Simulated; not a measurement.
**Cu12CO: 5 runs along one coordinate**

System: Cu12CO (slab, 14 atoms in the cell).
Method: DFT PBE, scalar-relativistic, plane waves, PAW, PAW set soft_1, no spin polarisation.

The 5 runs differ only in the geometry, by a shift of atoms along one path in a fixed cell. The shift s is measured from run 3: C13 moves along the Cartesian direction (0.00, −1.00, 0.00), and O14 with it in fixed proportion. The structure derives from an entry of the Crystallography Open Database.

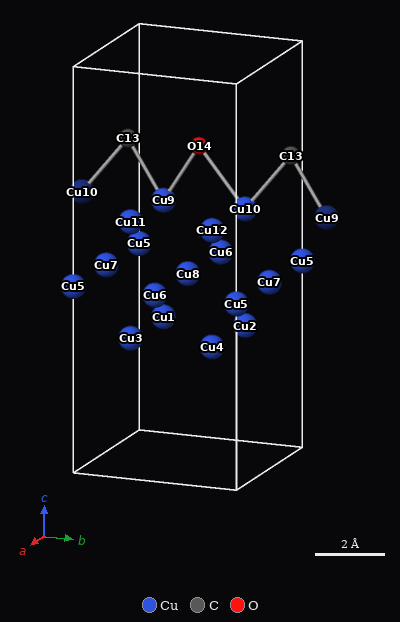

Figure 1. The structure of run 3 (ball-and-stick view of the cell of the calculation, with the vacuum cut short, seen slightly off an axis; neighbours outside the cell are drawn fainter; atoms are numbered from 1 in the order of the input). An atom can appear more than once, as a periodic image.

## Input of run 3
```yaml
crystal:
  lattice:
    - [5.1319544646, 0.0, 0.0]
    - [0.0, 5.1319544646, 0.0]
    - [0.0, 0.0, 21.527931497]
  atoms:
    - { symbol: Cu, position: [0.25, 0.25, 0.1858051249] }
    - { symbol: Cu, position: [0.25, 0.75, 0.1858051249] }
    - { symbol: Cu, position: [0.75, 0.25, 0.1858051249] }
    - { symbol: Cu, position: [0.75, 0.75, 0.1858051249] }
    - { symbol: Cu, position: [0.0, 0.0, 0.2677460932] }
    - { symbol: Cu, position: [0.0, 0.5, 0.2677460932] }
    - { symbol: Cu, position: [0.5, 0.0, 0.2677460932] }
    - { symbol: Cu, position: [0.5, 0.5, 0.2677460932] }
    - { symbol: Cu, position: [0.25, 0.25, 0.349682063] }
    - { symbol: Cu, position: [0.25, 0.75, 0.349682063] }
    - { symbol: Cu, position: [0.75, 0.25, 0.349682063] }
    - { symbol: Cu, position: [0.75, 0.75, 0.349682063] }
    - { symbol: C, position: [0.25, 0.0318569888, 0.4314363179] }
    - { symbol: O, position: [0.25, 0.4681430112, 0.4314363179] }
basis:
  ecutwfc: 420
kpoints:
  mp_grid: { grid: [5, 5, 1] }
hamiltonian:
  xc: pbe
  pseudopotentials: { kind: paw, paw: { folder: soft_1 } }
scf:
  occupations: { method: gaussian, width: 0.1 }
output:
  forces: true
  eigenvalues: true
efield:
  axis: 3
  dipole_correction: true
  ramp_width: 0.04
```

Command:
```bash
dft run input.yaml --threads 4 --pin off --max-ram 12288MiB --backend cpu --events-out ev --progress --plain --runs-dir out
```

Run 2 differs from it as follows:
```diff
-    - { symbol: C, position: [0.25, 0.0318569888, 0.4314363179] }
-    - { symbol: O, position: [0.25, 0.4681430112, 0.4314363179] }
+    - { symbol: C, position: [0.25, 0.0663467727, 0.4314363179] }
+    - { symbol: O, position: [0.25, 0.4336532273, 0.4314363179] }
```

## Results, with one run withheld

| run | shift s of C13 (Å) | free energy per atom, from the lowest run given (meV) | force along the path (eV/Å) |
| --- | --- | --- | --- |
| 1 | −0.4650 | 0.00 | −9.442 |
| 2 | −0.1770 | ? | ? |
| 3 | 0.0000 | 296.09 | −3.408 |
| 4 | 0.1930 | 315.19 | 0.608 |
| 5 | 0.4005 | 273.87 | 5.084 |

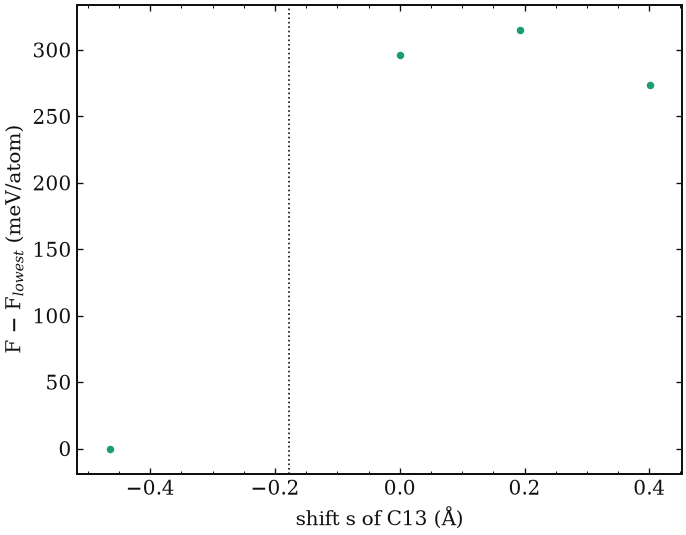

Figure 2. Free energy per atom of the runs given; the dotted line marks run 2.

What should run 2 give?

A quadratic polynomial in the coordinate, fitted to the 4 runs given, misses them by at most 1.32 meV per atom. With x = s − 0.0321, it reads F = 302.79 + 213.32 x − 795.67 x² (meV per atom). At run 2 it gives 223.40 meV per atom, and the run itself gives 226.49. The slope of the fit gives a force −dF/ds of −7.645 eV/Å along the path (summed over the atoms that move), and the printed forces give −7.815 eV/Å. The fit has no minimum inside this range. The fit misses that run by 3.09 meV per atom.

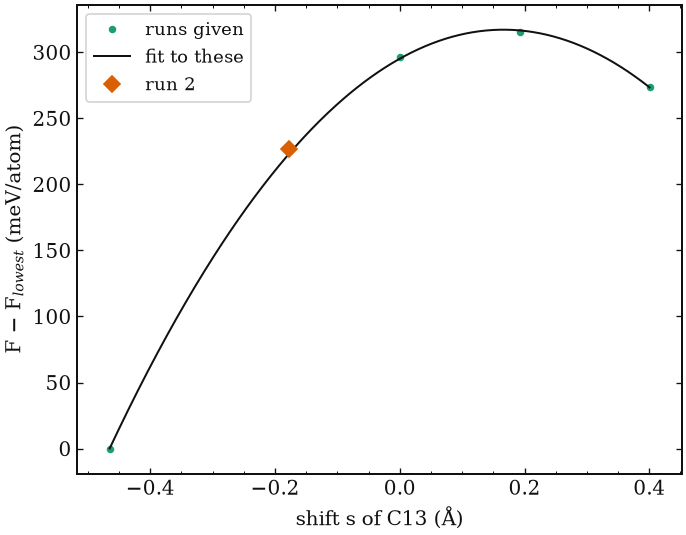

Figure 3. The fit and the withheld run.

## Output, shortened to warnings, some set-up lines, iterations and results (run 2)
```
Basis set: ecut = 420 eV, 11071 PW (Γ), exchange–correlation on 72×72×288 points (8 copies of the dense FFT grid, shifted against one another)
Symmetry: 2 space group operations
k-points: 9 of 25 (time reversal used)
Initial density: superposition of atomic densities (neutral atoms: chi_scale 0, normalization atom)
[...]
SCF iter   1: F=—  HF=-80323.071004 eV  |F-HF|=—  |Δ(HF+E_count)|=         —  Δρ=1.54e-1  dr2=1.23e2  ethr=3.10e-3  p=-0.000 e·Å  D=-8.67e-6 V/Å  ΔV_dip=0.00 eV  …
SCF iter   2: F=—  HF=-80362.872447 eV  |F-HF|=—  |Δ(HF+E_count)|=    3.98e1  Δρ=2.22e-1  dr2=2.00e2  ethr=3.10e-3  p=-0.144 e·Å  D=-4.59e-2 V/Å  ΔV_dip=0.99 eV  …
SCF iter   3: F=—  HF=-80319.280160 eV  |F-HF|=—  |Δ(HF+E_count)|=    4.36e1  Δρ=1.08e-1  dr2=4.41e1  ethr=3.10e-3  p=-0.162 e·Å  D=-5.17e-2 V/Å  ΔV_dip=1.11 eV  …
SCF iter   4: F=—  HF=-80310.029427 eV  |F-HF|=—  |Δ(HF+E_count)|=    9.25e0  Δρ=3.45e-2  dr2=4.91e0  ethr=3.10e-3  p=-0.274 e·Å  D=-8.75e-2 V/Å  ΔV_dip=1.88 eV  …
SCF iter   5: F=—  HF=-80309.364151 eV  |F-HF|=—  |Δ(HF+E_count)|=   6.65e-1  Δρ=1.62e-2  dr2=1.04e0  ethr=2.06e-3  p=-0.265 e·Å  D=-8.44e-2 V/Å  ΔV_dip=1.82 eV  …
[... 6 lines ...]
SCF iter  12: F=—  HF=-80309.254931 eV  |F-HF|=—  |Δ(HF+E_count)|=   3.83e-4  Δρ=4.69e-5  dr2=8.39e-6  ethr=1.41e-8  p=-0.278 e·Å  D=-8.89e-2 V/Å  ΔV_dip=1.91 eV  …
SCF iter  13: F=—  HF=-80309.254937 eV  |F-HF|=—  |Δ(HF+E_count)|=   6.10e-6  Δρ=1.79e-5  dr2=1.43e-6  ethr=3.53e-9  p=-0.279 e·Å  D=-8.89e-2 V/Å  ΔV_dip=1.91 eV  …
SCF iter  14: F=—  HF=-80309.254940 eV  |F-HF|=—  |Δ(HF+E_count)|=   2.59e-6  Δρ=6.53e-6  dr2=1.71e-7  ethr=5.99e-10  p=-0.279 e·Å  D=-8.89e-2 V/Å  ΔV_dip=1.91 eV  …
SCF iter  15: F=-80309.254941 eV  HF=-80309.254941 eV  |F-HF|=2.86e-7  |Δ(HF+E_count)|=   1.06e-6  Δρ=3.85e-6  dr2=5.29e-8  ethr=4.20e-11  p=-0.279 e·Å  D=-8.89e-2 V/Å  …
SCF 1 converged in 15 iterations: F = -80309.254941 eV  dr2 = 5.29e-8
SCF converged after 15 iterations
Free energy (F): -80309.254941 eV
Harris-Foulkes:  -80309.254941 eV  (|F-HF|=2.86e-7)
Internal energy: -80309.228873 eV  (E = F + TS)
E sigma→0 (E₀):  -80309.241907 eV
Entropy (-TS):   -0.026068 eV (-1.862 meV/atom)
Fermi energy:    0.477638 eV
Dipole field:    D = -0.088935 V/Å  (p = -0.278662 e·Å, saw-weighted, corrected)
Work function:   Φ+ = 6.3003 eV   Φ− = 4.3858 eV
Levels:          The Fermi level and band energies are counted from a zero that moves with the ramp; work functions are not
--- Per-component energies (eV) ---
  E_band       = -8051.145044
  E_kinetic    = 3362.905582
  E_local      = -441874.100872  (includes V_loc(G=0)·N_el)
  E_nonlocal   = 10788.097646
  E_hartree    = 214933.791947
  E_xc         = -929.280834
  E_vxc        = -1194.688994  (∫ρ·V_xc dr)
  E_paw        = -22061.870802  (= ΣΔE_a)
  E_vpaw       = -8985.573522  (= ΣTr[D̂ρ^β])
  E_aug_tail   = 0.012534  (compensation charges beyond the density's cutoff)
  E_efield     = 0.012391  (sawtooth field / dipole correction)
  E_vefield    = -15.467302  (∫n·V_field dr)
  E_ewald      = 155471.203534
  E_smearing   = -0.026068  (= −TS)
  E_closure    = -0.000000  (closes the sum)
  Σ components = -80309.254941   (vs F -80309.254941, Δ=0.00e0)
--- Forces (eV/Å), atoms counted from 1 ---
  atom   1  Cu     0.00000000     0.03637831     0.05657797
  atom   2  Cu     0.00000000    -0.03695896     0.01938974
  atom   3  Cu     0.00000000     0.03162162     0.03046076
  atom   4  Cu     0.00000000    -0.03019954     0.01665922
  atom   5  Cu     0.05478494     0.02787948    -0.08569139
  atom   6  Cu    -0.03244986    -0.00476329    -0.13753484
  atom   7  Cu    -0.05478494     0.02787948    -0.08569139
  atom   8  Cu     0.03244986    -0.00476329    -0.13753484
  atom   9  Cu     0.00000000    -0.27163892     0.84043096
  atom  10  Cu     0.00000000     0.41152083     1.12240654
  atom  11  Cu     0.00000000    -0.10584970     0.07266104
  atom  12  Cu     0.00000000     0.11992612    -0.06607952
  atom  13  C      0.00000000     3.80700453    -1.08077093
  atom  14  O      0.00000000    -4.00802915    -0.56546292
  max |Σ_I F_I| component: 1.80e-4 eV/Å
```

Notes: The run has no spin polarisation, so a magnetic state may lie lower.

Run times: 5 timed runs behind this (PBE single point; inputs of 14 atoms) took 55 to 61 s of wall time each (median 58 s), on 4 threads of Arm Neoverse N1. The hosts were shared, so the times are rough. The program was a development build.
